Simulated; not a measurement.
**Geometry relaxation, with input and output: Mo9Si8 (part 1 of 4)**

- system: Mo9Si8 (interface cell, 34 atoms in the cell)
- method: DFT PBE, scalar-relativistic, plane waves, PAW, no spin polarisation

The structure derives from an entry of the Crystallography Open Database. It belongs to a series of runs on one base structure; here: film shifted by (0, 0) in the plane.

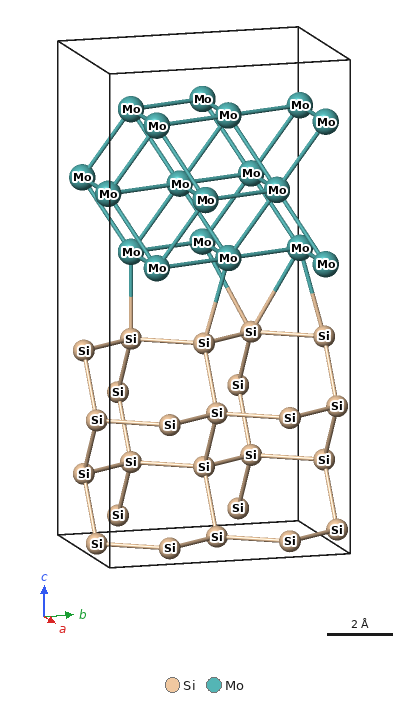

**Figure 1.** The input geometry (ball-and-stick view of the cell of the calculation, seen slightly off an axis).

## The input
```yaml
crystal:
  lattice:
    - [5.469762386, 0.0, 0.0]
    - [0.0, 7.7354121493, 0.0]
    - [0.0, 0.0, 15.4968576266]
  atoms:
    - { symbol: Si, position: [0.0, 0.25, 0.0322646056] }
    - { symbol: Si, position: [0.0, 0.75, 0.0322646056] }
    - { symbol: Si, position: [-0.25, 1.0, 0.0322646056] }
    - { symbol: Si, position: [-0.25, 0.5, 0.0322646056] }
    - { symbol: Si, position: [-0.5, 0.5, 0.1570546169] }
    - { symbol: Si, position: [-0.5, 1.0, 0.1570546169] }
    - { symbol: Si, position: [-0.75, 1.25, 0.1570546169] }
    - { symbol: Si, position: [-0.75, 0.75, 0.1570546169] }
    - { symbol: Si, position: [-1.0, 0.75, 0.2818446281] }
    - { symbol: Si, position: [-1.0, 1.25, 0.2818446281] }
    - { symbol: Si, position: [-1.25, 1.5, 0.2818446281] }
    - { symbol: Si, position: [-1.25, 1.0, 0.2818446281] }
    - { symbol: Si, position: [-1.5, 1.0, 0.4066346393] }
    - { symbol: Si, position: [-1.5, 1.5, 0.4066346393] }
    - { symbol: Si, position: [-1.75, 1.75, 0.4066346393] }
    - { symbol: Si, position: [-1.75, 1.25, 0.4066346393] }
    - { symbol: Mo, position: [-1.75, 1.25, 0.5827993861] }
    - { symbol: Mo, position: [-1.25, 1.25, 0.5827993861] }
    - { symbol: Mo, position: [-1.4166666667, 1.5833333333, 0.5827993861] }
    - { symbol: Mo, position: [-1.5833333333, 1.9166666667, 0.5827993861] }
    - { symbol: Mo, position: [-0.9166666667, 1.5833333333, 0.5827993861] }
    - { symbol: Mo, position: [-1.0833333333, 1.9166666667, 0.5827993861] }
    - { symbol: Mo, position: [-1.9161800209, 1.0832429161, 0.7271931278] }
    - { symbol: Mo, position: [-1.4161800209, 1.0832429161, 0.7271931278] }
    - { symbol: Mo, position: [-1.5828466875, 1.4165762494, 0.7271931278] }
    - { symbol: Mo, position: [-1.7495133542, 1.7499095828, 0.7271931278] }
    - { symbol: Mo, position: [-1.0828466875, 1.4165762494, 0.7271931278] }
    - { symbol: Mo, position: [-1.2495133542, 1.7499095828, 0.7271931278] }
    - { symbol: Mo, position: [-2.0823600417, 0.9164858322, 0.8715868695] }
    - { symbol: Mo, position: [-1.5823600417, 0.9164858322, 0.8715868695] }
    - { symbol: Mo, position: [-1.7490267084, 1.2498191656, 0.8715868695] }
    - { symbol: Mo, position: [-1.915693375, 1.5831524989, 0.8715868695] }
    - { symbol: Mo, position: [-1.2490267084, 1.2498191656, 0.8715868695] }
    - { symbol: Mo, position: [-1.415693375, 1.5831524989, 0.8715868695] }
basis:
  ecutwfc: 420
kpoints:
  mp_grid: { grid: [7, 5, 2] }
hamiltonian:
  xc: pbe
scf:
  occupations: { method: gaussian, width: 0.1 }
output:
  forces: true
  stress: true
  eigenvalues: true
  populations: true
  write_density: true
  write_potential: true
  elf: true
  volumetric_format: npy
relax:
  adjacent_minimum: "off"
  f_tol: 0.02
  max_steps: 70
  cell: { fix: [a, b, gamma, alpha, beta], stress_tol: 0.15 }
```

Run on 4 threads of AMD EPYC (Zen 5), 64 GiB of memory available, shared host.

Run as:
```bash
dft run input.yaml --threads 4 --pin off --max-ram 10240MiB --backend cpu --events-out ev --progress --plain --runs-dir out
```

## Output
```
Engine: dft, x86_64-unknown-linux-gnu
Pseudopotentials: kind: paw
Pseudopotential: Si, paw, valence charge 4, recommended cutoff 420 eV (normal), Si.paw
Pseudopotential: Mo, paw, valence charge 14, recommended cutoff 420 eV (normal), Mo.paw
Functional definition: PBE
  parameter kappa = 0.804
  parameter beta = 0.06672455060314922
  exchange = pbe_x(kappa = kappa, mu = beta*pi^2/3)
  correlation = pbe_c(beta = beta)
Crystal: 34 atoms, lattice volume = 655.685 Å³
Basis set: ecut = 420 eV, 12821 PW (Γ), exchange–correlation on 80×108×216 points (8 copies of the dense FFT grid, shifted against one another)
Bands: 192, of which v1, the nominal top of the filled ones, is band 158 counted from 1 (157 counted from 0)
Symmetry: 1 space group operations
Space group: P1 (ITA 1), of the structure as read, at distance tolerance 8.7e-5 Å
k-points: 36 of 70 (time reversal used)
Non-local potential: Si, projectors of the file, l = 0: 2, l = 1: 2, l = 2: 2
Non-local potential: Mo, projectors of the file, l = 0: 3, l = 1: 2, l = 2: 2, l = 3: 1
PAW form: soft (Blöchl's): semilocal exchange-correlation on the pseudo side does not see the compensation charge
PAW one-centre angular grid: Si, 110 points (default); XC on 64 Gauss nodes
PAW one-centre angular grid: Mo, 590 points (default); XC on 64 Gauss nodes
Initial density: superposition of atomic densities (neutral atoms: chi_scale 0, normalization atom), corrected by the library's trained network
Initial wavefunctions: pseudopotential atomic-orbital guess
Functional: x = pbe(κ = 0.804, μ = 0.2195149727645171), c = pbe(β = 0.06672455060314922)
SCF iter   1: F=—  HF=-99370.692721 eV  |F-HF|=—  |Δ(HF+E_count)|=         —  Δρ=6.31e-3  dr2=2.04e0  ethr=1.77e-3  ⟨swp⟩=7.1  Hψ=27750  notcnv=0
preconditioner: auto → Kerker (q_TF=auto, 2.416 Å⁻¹)  [metal: Δε(μ)=0.004 eV  Ē_g=4.808 eV  σ=0.100 eV  W_gap=0.02  n_scr=142 (ndim 8)  ℏωp=19.0 eV  f_vac=0.003  D(μ)=20.55/eV (n_scr^D=142)]
SCF iter   2: F=—  HF=-99370.642078 eV  |F-HF|=—  |Δ(HF+E_count)|=   5.06e-2  Δρ=3.57e-3  dr2=1.06e0  ethr=6.45e-4  ⟨swp⟩=1.0  Hψ=7956  notcnv=0  defer=1
SCF iter   3: F=—  HF=-99370.591230 eV  |F-HF|=—  |Δ(HF+E_count)|=   5.08e-2  Δρ=9.54e-4  dr2=9.63e-2  ethr=3.34e-4  ⟨swp⟩=1.9  Hψ=6393  notcnv=0  defer=1
SCF iter   4: F=—  HF=-99370.586105 eV  |F-HF|=—  |Δ(HF+E_count)|=   5.13e-3  Δρ=4.56e-4  dr2=1.47e-2  ethr=3.05e-5  ⟨swp⟩=1.7  Hψ=6233  notcnv=0  defer=1
SCF iter   5: F=—  HF=-99370.585349 eV  |F-HF|=—  |Δ(HF+E_count)|=   7.56e-4  Δρ=1.76e-4  dr2=1.18e-3  ethr=4.65e-6  ⟨swp⟩=2.0  Hψ=6655  notcnv=0  defer=1
SCF iter   6: F=—  HF=-99370.585331 eV  |F-HF|=—  |Δ(HF+E_count)|=   1.77e-5  Δρ=5.77e-5  dr2=7.66e-5  ethr=3.75e-7  ⟨swp⟩=2.0  Hψ=8969  notcnv=0  defer=1
SCF iter   7: F=—  HF=-99370.585930 eV  |F-HF|=—  |Δ(HF+E_count)|=   5.99e-4  Δρ=1.77e-5  dr2=5.83e-6  ethr=2.42e-8  ⟨swp⟩=2.0  Hψ=10079  notcnv=0  defer=46
SCF iter   8: F=—  HF=-99370.585931 eV  |F-HF|=—  |Δ(HF+E_count)|=   1.36e-6  Δρ=5.82e-6  dr2=6.00e-7  ethr=1.85e-9  ⟨swp⟩=2.0  Hψ=9230  notcnv=0  defer=46
SCF iter   9: F=-99370.585931 eV  HF=-99370.585931 eV  |F-HF|=1.82e-8  |Δ(HF+E_count)|=   1.27e-7  Δρ=2.10e-6  dr2=9.49e-8  ethr=3.16e-11  ⟨swp⟩=17.5  Hψ=53028  notcnv=0
SCF 1 converged in 9 iterations: F = -99370.585931 eV  dr2 = 9.49e-8
  greatest PAW one-centre occupation: 0.998 electrons in one spin orbital (limit 2), on the Mo atom at site 16 (counted from 0), in its partial waves of l = 0
relax step   1: F+E_penalty+E_count = -99370.58593135 eV  Δ(F+E_penalty+E_count) = +0.000e0 eV  max|allowed force component| = 1.411e0 eV/Å  Δτ_max = 0.0000 Å  P = -6.201 GPa  Ω = 655.685 Å³  fix = [a, b, alpha, beta, gamma]  reactions: a -4.524, b -4.892 GPa; alpha -0.167, beta +0.102, gamma -0.175 GPa/rad  (9 SCF iters, dr2 threshold 1.00e-7 eV, accepted)
Crystal: 34 atoms, lattice volume = 623.733 Å³
Basis set: ecut = 420 eV, 12155 PW (Γ), exchange–correlation on 80×108×216 points (8 copies of the dense FFT grid, shifted against one another)
Initial density: handed on by an earlier stage of this run
Initial wavefunctions: those handed on with the density
iter 1 solved again at ethr=6.14e-4 eV; its pass at ethr=3.10e-3 eV (dr2=1.94e0 eV) is discarded
SCF iter   1: F=—  HF=-99373.144539 eV  |F-HF|=—  |Δ(HF+E_count)|=         —  Δρ=1.13e-2  dr2=1.96e0  ethr=6.14e-4  ⟨swp⟩=1.1  Hψ=41207  notcnv=0
preconditioner: auto → Kerker (q_TF=auto, 2.436 Å⁻¹)  [metal: Δε(μ)=0.004 eV  Ē_g=4.927 eV  σ=0.100 eV  W_gap=0.02  n_scr=142 (ndim 8)  ℏωp=19.5 eV  f_vac=0.000  D(μ)=20.82/eV (n_scr^D=152)]
SCF iter   2: F=—  HF=-99372.976117 eV  |F-HF|=—  |Δ(HF+E_count)|=   1.68e-1  Δρ=6.43e-3  dr2=8.12e-1  ethr=6.14e-4  ⟨swp⟩=1.0  Hψ=6912  notcnv=0
SCF iter   3: F=—  HF=-99372.879154 eV  |F-HF|=—  |Δ(HF+E_count)|=   9.70e-2  Δρ=8.54e-4  dr2=7.77e-2  ethr=2.57e-4  ⟨swp⟩=2.1  Hψ=9456  notcnv=0
SCF iter   4: F=—  HF=-99372.875343 eV  |F-HF|=—  |Δ(HF+E_count)|=   3.81e-3  Δρ=3.76e-4  dr2=1.55e-2  ethr=2.46e-5  ⟨swp⟩=1.5  Hψ=6958  notcnv=0
SCF iter   5: F=—  HF=-99372.874474 eV  |F-HF|=—  |Δ(HF+E_count)|=   8.68e-4  Δρ=1.51e-4  dr2=7.04e-4  ethr=4.89e-6  ⟨swp⟩=2.0  Hψ=7220  notcnv=0
SCF iter   6: F=—  HF=-99372.875071 eV  |F-HF|=—  |Δ(HF+E_count)|=   5.97e-4  Δρ=4.67e-5  dr2=1.90e-5  ethr=2.23e-7  ⟨swp⟩=2.1  Hψ=9949  notcnv=0
SCF iter   7: F=-99372.875077 eV  HF=-99372.875078 eV  |F-HF|=1.84e-7  |Δ(HF+E_count)|=   6.64e-6  Δρ=1.36e-5  dr2=2.62e-6  ethr=1.08e-9  ⟨swp⟩=17.9  Hψ=58306  notcnv=0
SCF 2 converged in 7 iterations: F = -99372.875077 eV  dr2 = 2.62e-6
[... from here on the iterations of each SCF are left out, up to the last one ...]
  Residual-converged pass: ⟨swp⟩=1.0  Hψ=7056  notcnv=0  max |occ|·‖R‖ = 7.1e-9 eV (tolerance 1.0e-8 eV)  dr2=2.62e-6  dr2_onsite=3.23e-8  max |Δocc| = 2.8e-10
relax step   2: F+E_penalty+E_count = -99372.87507748 eV  Δ(F+E_penalty+E_count) = -2.289e0 eV  max|allowed force component| = 1.220e0 eV/Å  Δτ_max = 0.1781 Å  P = -1.204 GPa  Ω = 623.733 Å³  energy of the carried Pulay correction = +6.017e-3 eV  fix = [a, b, alpha, beta, gamma]  reactions: a -1.569, b -1.744 GPa; alpha -0.352, beta +0.005, gamma +0.248 GPa/rad  (7 SCF iters, dr2 threshold 3.40e-6 eV, accepted)
[... from here on the SCF iterations and repeated set-up lines of each step are left out, up to the last step ...]
SCF 3 converged in 7 iterations: F = -99373.484753 eV  dr2 = 1.92e-6
relax step   3: F+E_penalty+E_count = -99373.48475296 eV  Δ(F+E_penalty+E_count) = -6.097e-1 eV  max|allowed force component| = 7.287e-1 eV/Å  Δτ_max = 0.1949 Å  P = -0.798 GPa  Ω = 616.991 Å³  energy of the carried Pulay correction = +7.325e-3 eV  fix = [a, b, alpha, beta, gamma]  reactions: a -1.929, b -1.718 GPa; alpha -0.556, beta -0.028, gamma +0.072 GPa/rad  (7 SCF iters, dr2 threshold 3.40e-6 eV, accepted)
SCF 4 converged in 7 iterations: F = -99373.962207 eV  dr2 = 3.24e-6
relax step   4: F+E_penalty+E_count = -99373.96220729 eV  Δ(F+E_penalty+E_count) = -4.775e-1 eV  max|allowed force component| = 3.916e-1 eV/Å  Δτ_max = 0.1958 Å  P = -1.605 GPa  Ω = 618.559 Å³  energy of the carried Pulay correction = +7.020e-3 eV  fix = [a, b, alpha, beta, gamma]  reactions: a -2.641, b -2.261 GPa; alpha -0.870, beta -0.132, gamma -0.086 GPa/rad  (7 SCF iters, dr2 threshold 3.40e-6 eV, accepted)
SCF 5 converged in 7 iterations: F = -99374.214872 eV  dr2 = 1.80e-6
relax step   5: F+E_penalty+E_count = -99374.21487201 eV  Δ(F+E_penalty+E_count) = -2.527e-1 eV  max|allowed force component| = 4.255e-1 eV/Å  Δτ_max = 0.1946 Å  P = -1.830 GPa  Ω = 618.421 Å³  energy of the carried Pulay correction = +7.047e-3 eV  fix = [a, b, alpha, beta, gamma]  reactions: a -2.874, b -2.401 GPa; alpha -1.253, beta -0.342, gamma -0.065 GPa/rad  (7 SCF iters, dr2 threshold 3.40e-6 eV, accepted)
SCF 6 converged in 7 iterations: F = -99374.407335 eV  dr2 = 1.50e-6
relax step   6: F+E_penalty+E_count = -99374.40733466 eV  Δ(F+E_penalty+E_count) = -1.925e-1 eV  max|allowed force component| = 4.463e-1 eV/Å  Δτ_max = 0.1949 Å  P = -1.621 GPa  Ω = 617.431 Å³  energy of the carried Pulay correction = +7.239e-3 eV  fix = [a, b, alpha, beta, gamma]  reactions: a -2.534, b -2.189 GPa; alpha -1.534, beta -0.733, gamma -0.030 GPa/rad  (7 SCF iters, dr2 threshold 3.40e-6 eV, accepted)
SCF 7 converged in 7 iterations: F = -99374.569077 eV  dr2 = 9.08e-7
relax step   7: F+E_penalty+E_count = -99374.56907693 eV  Δ(F+E_penalty+E_count) = -1.617e-1 eV  max|allowed force component| = 2.968e-1 eV/Å  Δτ_max = 0.1953 Å  P = -1.476 GPa  Ω = 617.299 Å³  energy of the carried Pulay correction = +7.265e-3 eV  fix = [a, b, alpha, beta, gamma]  reactions: a -2.178, b -2.157 GPa; alpha -1.552, beta -0.895, gamma +0.014 GPa/rad  (7 SCF iters, dr2 threshold 3.40e-6 eV, accepted)
SCF 8 converged in 7 iterations: F = -99374.696932 eV  dr2 = 1.28e-6
relax step   8: F+E_penalty+E_count = -99374.69693175 eV  Δ(F+E_penalty+E_count) = -1.279e-1 eV  max|allowed force component| = 2.862e-1 eV/Å  Δτ_max = 0.2000 Å  P = -1.266 GPa  Ω = 616.783 Å³  energy of the carried Pulay correction = +7.366e-3 eV  fix = [a, b, alpha, beta, gamma]  reactions: a -1.736, b -1.966 GPa; alpha -1.451, beta -1.260, gamma +0.033 GPa/rad  (7 SCF iters, dr2 threshold 3.40e-6 eV, accepted)
SCF 9 converged in 7 iterations: F = -99374.805853 eV  dr2 = 1.89e-6
relax step   9: F+E_penalty+E_count = -99374.80585338 eV  Δ(F+E_penalty+E_count) = -1.089e-1 eV  max|allowed force component| = 3.610e-1 eV/Å  Δτ_max = 0.1948 Å  P = -0.985 GPa  Ω = 615.810 Å³  energy of the carried Pulay correction = +7.556e-3 eV  fix = [a, b, alpha, beta, gamma]  reactions: a -1.346, b -1.806 GPa; alpha -1.271, beta -1.709, gamma +0.229 GPa/rad  (7 SCF iters, dr2 threshold 3.40e-6 eV, accepted)
SCF 10 converged in 7 iterations: F = -99374.935917 eV  dr2 = 1.21e-6
relax step  10: F+E_penalty+E_count = -99374.93591697 eV  Δ(F+E_penalty+E_count) = -1.301e-1 eV  max|allowed force component| = 3.238e-1 eV/Å  Δτ_max = 0.1940 Å  P = -0.866 GPa  Ω = 616.230 Å³  energy of the carried Pulay correction = +7.474e-3 eV  fix = [a, b, alpha, beta, gamma]  reactions: a -1.010, b -1.723 GPa; alpha -1.137, beta -1.938, gamma +0.289 GPa/rad  (7 SCF iters, dr2 threshold 3.40e-6 eV, accepted)
SCF 11 converged in 7 iterations: F = -99375.066999 eV  dr2 = 1.14e-6
relax step  11: F+E_penalty+E_count = -99375.06699923 eV  Δ(F+E_penalty+E_count) = -1.311e-1 eV  max|allowed force component| = 3.136e-1 eV/Å  Δτ_max = 0.1955 Å  P = -0.962 GPa  Ω = 616.771 Å³  energy of the carried Pulay correction = +7.368e-3 eV  fix = [a, b, alpha, beta, gamma]  reactions: a -0.897, b -1.886 GPa; alpha -0.971, beta -1.999, gamma +0.436 GPa/rad  (7 SCF iters, dr2 threshold 3.40e-6 eV, accepted)
SCF 12 converged in 6 iterations: F = -99375.170558 eV  dr2 = 2.76e-6
relax step  12: F+E_penalty+E_count = -99375.17055818 eV  Δ(F+E_penalty+E_count) = -1.036e-1 eV  max|allowed force component| = 2.907e-1 eV/Å  Δτ_max = 0.1950 Å  P = -0.770 GPa  Ω = 616.528 Å³  energy of the carried Pulay correction = +7.416e-3 eV  fix = [a, b, alpha, beta, gamma]  reactions: a -0.682, b -1.675 GPa; alpha -0.697, beta -2.151, gamma +0.524 GPa/rad  (6 SCF iters, dr2 threshold 3.40e-6 eV, accepted)
SCF 13 converged in 6 iterations: F = -99375.264554 eV  dr2 = 3.06e-6
relax step  13: F+E_penalty+E_count = -99375.26455429 eV  Δ(F+E_penalty+E_count) = -9.400e-2 eV  max|allowed force component| = 3.593e-1 eV/Å  Δτ_max = 0.1945 Å  P = -0.848 GPa  Ω = 616.642 Å³  energy of the carried Pulay correction = +7.393e-3 eV  fix = [a, b, alpha, beta, gamma]  reactions: a -0.830, b -1.646 GPa; alpha -0.408, beta -2.335, gamma +0.591 GPa/rad  (6 SCF iters, dr2 threshold 3.40e-6 eV, accepted)
SCF 14 converged in 6 iterations: F = -99375.357086 eV  dr2 = 2.73e-6
relax step  14: F+E_penalty+E_count = -99375.35708558 eV  Δ(F+E_penalty+E_count) = -9.253e-2 eV  max|allowed force component| = 2.635e-1 eV/Å  Δτ_max = 0.1961 Å  P = -0.683 GPa  Ω = 615.971 Å³  energy of the carried Pulay correction = +7.524e-3 eV  fix = [a, b, alpha, beta, gamma]  reactions: a -0.754, b -1.455 GPa; alpha -0.175, beta -2.432, gamma +0.605 GPa/rad  (6 SCF iters, dr2 threshold 3.40e-6 eV, accepted)
SCF 15 converged in 7 iterations: F = -99375.430769 eV  dr2 = 2.78e-7
relax step  15: F+E_penalty+E_count = -99375.43076894 eV  Δ(F+E_penalty+E_count) = -7.368e-2 eV  max|allowed force component| = 1.345e-1 eV/Å  Δτ_max = 0.2000 Å  P = -0.752 GPa  Ω = 615.880 Å³  energy of the carried Pulay correction = +7.542e-3 eV  fix = [a, b, alpha, beta, gamma]  reactions: a -0.709, b -1.495 GPa; alpha -0.223, beta -2.290, gamma +0.679 GPa/rad  (7 SCF iters, dr2 threshold 3.40e-6 eV, accepted)
SCF 16 converged in 7 iterations: F = -99375.416570 eV  dr2 = 2.65e-7
relax step  16: F+E_penalty+E_count = -99375.41657042 eV  Δ(F+E_penalty+E_count) = +1.420e-2 eV  max|allowed force component| = 4.506e-1 eV/Å  Δτ_max = 0.1412 Å  P = -0.607 GPa  Ω = 615.619 Å³  energy of the carried Pulay correction = +7.593e-3 eV  fix = [a, b, alpha, beta, gamma]  (7 SCF iters, dr2 threshold 1.13e-6 eV, rejected (line search))
SCF 17 converged in 9 iterations: F = -99375.452895 eV  dr2 = 1.14e-9
relax step  17: F+E_penalty+E_count = -99375.45289463 eV  Δ(F+E_penalty+E_count) = -2.213e-2 eV  max|allowed force component| = 9.920e-2 eV/Å  Δτ_max = 0.0706 Å  P = -0.737 GPa  Ω = 616.082 Å³  energy of the carried Pulay correction = +7.503e-3 eV  fix = [a, b, alpha, beta, gamma]  reactions: a -0.648, b -1.532 GPa; alpha -0.201, beta -2.196, gamma +0.746 GPa/rad  (9 SCF iters, accepted)
SCF 18 converged in 7 iterations: F = -99375.459574 eV  dr2 = 5.51e-8
relax step  18: F+E_penalty+E_count = -99375.45957392 eV  Δ(F+E_penalty+E_count) = -6.679e-3 eV  max|allowed force component| = 9.628e-2 eV/Å  Δτ_max = 0.0978 Å  P = -0.706 GPa  Ω = 615.948 Å³  energy of the carried Pulay correction = +7.529e-3 eV  fix = [a, b, alpha, beta, gamma]  reactions: a -0.559, b -1.554 GPa; alpha -0.168, beta -2.038, gamma +0.870 GPa/rad  (7 SCF iters, dr2 threshold 6.15e-7 eV, accepted)
SCF 19 converged in 6 iterations: F = -99375.458921 eV  dr2 = 3.64e-7
relax step  19: F+E_penalty+E_count = -99375.45892097 eV  Δ(F+E_penalty+E_count) = +6.530e-4 eV  max|allowed force component| = 9.524e-2 eV/Å  Δτ_max = 0.0490 Å  P = -0.682 GPa  Ω = 615.358 Å³  energy of the carried Pulay correction = +7.644e-3 eV  fix = [a, b, alpha, beta, gamma]  (6 SCF iters, dr2 threshold 5.79e-7 eV, rejected (line search))
SCF 20 converged in 8 iterations: F = -99375.463056 eV  dr2 = 7.84e-10
relax step  20: F+E_penalty+E_count = -99375.46305620 eV  Δ(F+E_penalty+E_count) = -3.482e-3 eV  max|allowed force component| = 2.588e-2 eV/Å  Δτ_max = 0.0245 Å  P = -0.712 GPa  Ω = 615.842 Å³  energy of the carried Pulay correction = +7.550e-3 eV  fix = [a, b, alpha, beta, gamma]  reactions: a -0.572, b -1.571 GPa; alpha -0.184, beta -2.031, gamma +0.869 GPa/rad  (8 SCF iters, accepted)
SCF 21 converged in 6 iterations: F = -99375.463548 eV  dr2 = 3.04e-8
relax step  21: F+E_penalty+E_count = -99375.46354826 eV  Δ(F+E_penalty+E_count) = -4.921e-4 eV  max|allowed force component| = 1.103e-2 eV/Å  Δτ_max = 0.0102 Å  P = -0.721 GPa  Ω = 615.831 Å³  energy of the carried Pulay correction = +7.552e-3 eV  fix = [a, b, alpha, beta, gamma]  reactions: a -0.592, b -1.576 GPa; alpha -0.193, beta -2.032, gamma +0.867 GPa/rad  (6 SCF iters, dr2 threshold 4.18e-8 eV, accepted)
Basis set: ecut = 420 eV, 12023 PW (Γ), exchange–correlation on 80×108×200 points (8 copies of the dense FFT grid, shifted against one another)
Initial wavefunctions: pseudopotential atomic-orbital guess (no wavefunctions were taken with the density)
iter 1 solved again at ethr=4.36e-7 eV; its pass at ethr=3.10e-3 eV (dr2=1.38e-3 eV) is discarded
SCF iter   1: F=—  HF=-99375.457943 eV  |F-HF|=—  |Δ(HF+E_count)|=         —  Δρ=1.13e-4  dr2=1.05e-5  ethr=4.36e-7  ⟨swp⟩=4.1  Hψ=46399  notcnv=0
SCF iter   2: F=—  HF=-99375.457489 eV  |F-HF|=—  |Δ(HF+E_count)|=   4.54e-4  Δρ=1.63e-5  dr2=8.89e-7  ethr=3.32e-9  ⟨swp⟩=2.0  Hψ=12616  notcnv=0
SCF iter   3: F=—  HF=-99375.457489 eV  |F-HF|=—  |Δ(HF+E_count)|=   2.67e-7  Δρ=4.98e-6  dr2=2.03e-7  ethr=2.81e-10  ⟨swp⟩=2.1  Hψ=12640  notcnv=0
SCF iter   4: F=—  HF=-99375.457489 eV  |F-HF|=—  |Δ(HF+E_count)|=   4.30e-8  Δρ=1.47e-6  dr2=2.31e-8  ethr=6.42e-11  ⟨swp⟩=2.5  Hψ=12388  notcnv=0
SCF iter   5: F=-99375.457489 eV  HF=-99375.457489 eV  |F-HF|=1.05e-9  |Δ(HF+E_count)|=   3.03e-9  Δρ=3.56e-7  dr2=1.24e-9  ethr=1.00e-12  ⟨swp⟩=12.5  Hψ=41472  notcnv=0
SCF 22 converged in 5 iterations: F = -99375.457489 eV  dr2 = 1.24e-9
relax step  22: F+E_penalty+E_count = -99375.45748878 eV  Δ(F+E_penalty+E_count) = +6.059e-3 eV  max|allowed force component| = 1.103e-2 eV/Å  Δτ_max = 0.0000 Å  P = -0.724 GPa  Ω = 615.831 Å³  fix = [a, b, alpha, beta, gamma]  reactions: a -0.591, b -1.576 GPa; alpha -0.193, beta -2.032, gamma +0.868 GPa/rad  stress off target by 5.49e-3 GPa on what of the cell is left free  SCF on the basis re-selected at this cell (its energy is not comparable with the rows above)  (5 SCF iters)
```

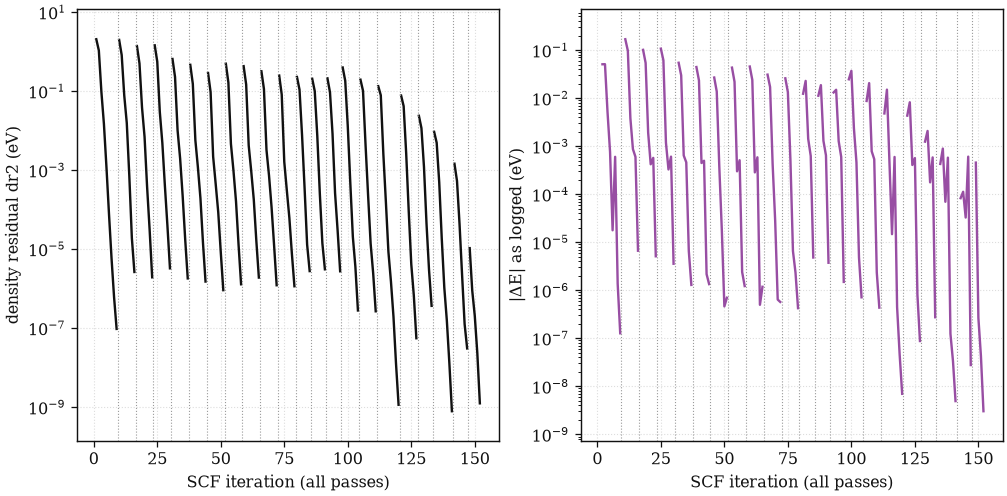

**Figure 2.** Convergence of the self-consistent field: density residual dr2 and size of the energy change against the SCF iteration. The dotted lines part the SCF passes of the relaxation: geometry steps, rejected trials and re-solves on a re-selected basis. The 22 passes take 5 to 9 iterations each, 152 in all.

The PBE cell relaxation behind this (34 atoms in its input) took 28 min of wall time on 4 threads of AMD EPYC 9R45 (Zen 5). The machine was shared, so the time is rough. The program was a development build.
